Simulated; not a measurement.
**HSCl (triplet): inputs that go wrong at distance Cl1–H2 along a hydrogen transfer = 1.279 Å**

2 inputs are run for HSCl (triplet) as typed; the log has to tell whether the result can be used and what must change.

Computed with an electronic-structure code, Gaussian basis. Level: the settings change from run to run.

5 further runs of the same task are left out: 5 that didn't finish.

### 1 The geometry

The geometry derives from fragments relaxed apart (PBE0/def2-TZVP) and kept rigid, so it is no stationary point. A hydrogen atom is moved between rigid fragments.

3 atoms, charge 0, spin multiplicity 3.

Atoms are counted from 1 here; the program's logs count them from 0.

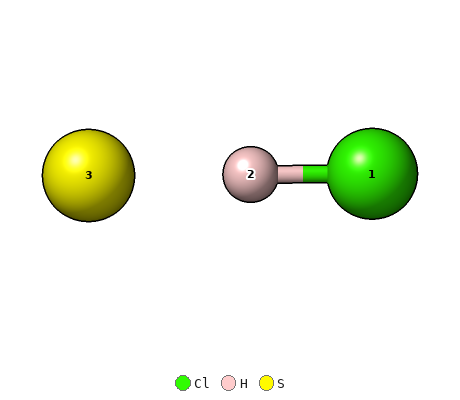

The structure; chlorine green, hydrogen pink, sulfur yellow; atoms are numbered from 1 in the order of the file.

### 2 Input 1

File in.yaml:

```yaml
crystal:
  periodic: [false, false, false]
  atoms:
    - {symbol: Cl, position_ang: [0.000000, 0.000000, -1.421933]}
    - {symbol: H, position_ang: [0.000000, 0.000000, -0.143133]}
    - {symbol: S, position_ang: [0.000000, 0.000000, 1.565067]}
basis:
  gaussian: {orbitals: cc-pVDZ}
magnetization: {spin_polarized: false, initial_magnetization: 2}
correlation: {method: sc_nevpt2, electrons: outside_noble_gas, active_space: {window: {electrons: 14, orbitals: 8}}}
output: {forces: true}
```

The run is started by

```bash
$ dft run in.yaml --threads 1 --pin off --events-out ev --progress --plain --max-ram 2393MiB
```

The program printed:

```text
Functional definition: HF
  name "HF"
  cite "Fock, Z. Phys. 61, 126 (1930) doi:10.1007/BF01340294"
  parent pbe
  exchange = exact_x
  correlation = 0
434 factors; integrals over basis functions are off by at most 1.7e-3 eV
mean field evaluation 1: about -23334.1537 eV, gradient 1.5e1 eV
mean field evaluation 2: about -23334.1552 eV, gradient 1.5e1 eV
mean field evaluation 4: about -23335.1050 eV, gradient 1.3e0 eV
mean field evaluation 8: about -23335.1190 eV, gradient 4.8e-4 eV
mean field evaluation 16: about -23335.0486 eV, gradient 1.5e-1 eV
mean field evaluation 32: about -23335.0490 eV, gradient 2.4e-6 eV
mean field evaluation 64: about -23335.0487 eV, gradient 1.5e-1 eV
mean field -23335.11897653 eV, -857.5498052758 hartree, gradient 2.5e-6 eV, S^2 2.000000; 8 other end points of the search recorded, 0 dependent functions left out
reference -23335.11897653 eV, -857.5498052758 hartree; 18, 16 occupied and 23, 25 virtual orbitals, 434 factors
state -23335.11906042 eV, -857.5498083586 hartree
state -23335.11906042 eV, -857.5498083586 hartree; corrected -23340.95021174 eV, -857.7640992173 hartree
the calculation of the forces begins
Error: an active orbital is full or empty, and SC-NEVPT2 has no forces then: leave it out of the active space
```

Run time: 1.1 s. Hardware: 1 thread of Arm Neoverse V2, shared host.

Diagnosis: The run stopped with an error. It says: «an active orbital is full or empty, and SC-NEVPT2 has no forces then: leave it out of the active space». Cure: drop the forces, or choose an active space whose orbitals are all partly filled.

### 3 Input 2

File in.yaml:

```yaml
crystal:
  periodic: [false, false, false]
  atoms:
    - {symbol: Cl, position_ang: [0.000000, 0.000000, -1.421933]}
    - {symbol: H, position_ang: [0.000000, 0.000000, -0.143133]}
    - {symbol: S, position_ang: [0.000000, 0.000000, 1.565067]}
basis:
  gaussian: {orbitals: cc-pVDZ}
magnetization: {spin_polarized: true, initial_magnetization: 10}
correlation: {method: bccd_t, electrons: outside_noble_gas}
scf: {lower_state_search: full}
```

Same command.

The program printed (excerpt; [...] marks lines left out):

```text
Functional definition: HF
  name "HF"
  cite "Fock, Z. Phys. 61, 126 (1930) doi:10.1007/BF01340294"
  parent pbe
[...]
434 factors; integrals over basis functions are off by at most 1.7e-3 eV
[...]
a density is far from that of the atoms, so the factors are made again for it
489 factors; integrals over basis functions are off by at most 4.7e-5 eV
[...]
mean field -23273.84925062 eV, -855.2981843788 hartree, gradient 2.5e-6 eV, S^2 30.002064; 30 other end points of the search recorded, 0 dependent functions left out
determinant -23273.84925062 eV, -855.2981843788 hartree, with singles and doubles -23279.73092505 eV, -855.5143319273 hartree
determinant -23273.39949989 eV, -855.2816563440 hartree, with singles and doubles -23279.54104899 eV, -855.5073541108 hartree
determinant -23273.31123181 eV, -855.2784125522 hartree, with singles and doubles -23278.57848180 eV, -855.4719804191 hartree
[...]
determinant -23273.84925062 eV, -855.2981843788 hartree, with singles and doubles -23279.73423476 eV, -855.5144535569 hartree
determinant -23273.39949989 eV, -855.2816563440 hartree, with singles and doubles -23279.54293880 eV, -855.5074235600 hartree
determinant -23271.32935422 eV, -855.2055798939 hartree, with singles and doubles -23279.48851095 eV, -855.5054233735 hartree
10 core orbitals not correlated: weight in the atoms' cores, before any rotation towards them, 1.000 or more for the frozen orbitals, at most 0.000 for the correlated occupied ones
reference -23273.84925062 eV, -855.2981843788 hartree; 12, 2 occupied and 19, 29 virtual orbitals, 489 factors
second order -4.71974891 eV of doubles, -0.00000000 eV of singles
cycle   1  -5.87453821 eV  change    1.0e-2 eV  update   1.7e-2
[...]
cycle  10  -5.86818682 eV  change    6.2e-7 eV  update   1.3e-5
perturbative correction -0.16227406 eV, -0.0059634618 hartree
Total energy: -23279.87971150 eV, -855.5197997286 hartree
```

It took 23 s on 1 thread of Arm Neoverse V2, shared host.

Diagnosis: The run converged, which proves nothing about the input. Far too many unpaired electrons are asked for. Its energy belongs to the state of multiplicity 11, not to the triplet that was meant. To mend it, set initial_magnetization to that of the wanted state.

### 4 How the runs ended

```
input                   level                ended                                                                                                   cause   time
    1    NEVPT2(14,8)/cc-pVDZ  stopped by an error  an active orbital is full or empty, and SC-NEVPT2 has no forces then: leave it out of the active space  1.1 s
    2  BCCD(T) on UHF/cc-pVDZ            converged                                                           far too many unpaired electrons are asked for   23 s
```

1 stopped by an error, 1 converged. The input that converges on a wrong geometry or spin is the dangerous one: no error points at it, so geometry and ⟨S²⟩ have to be checked.
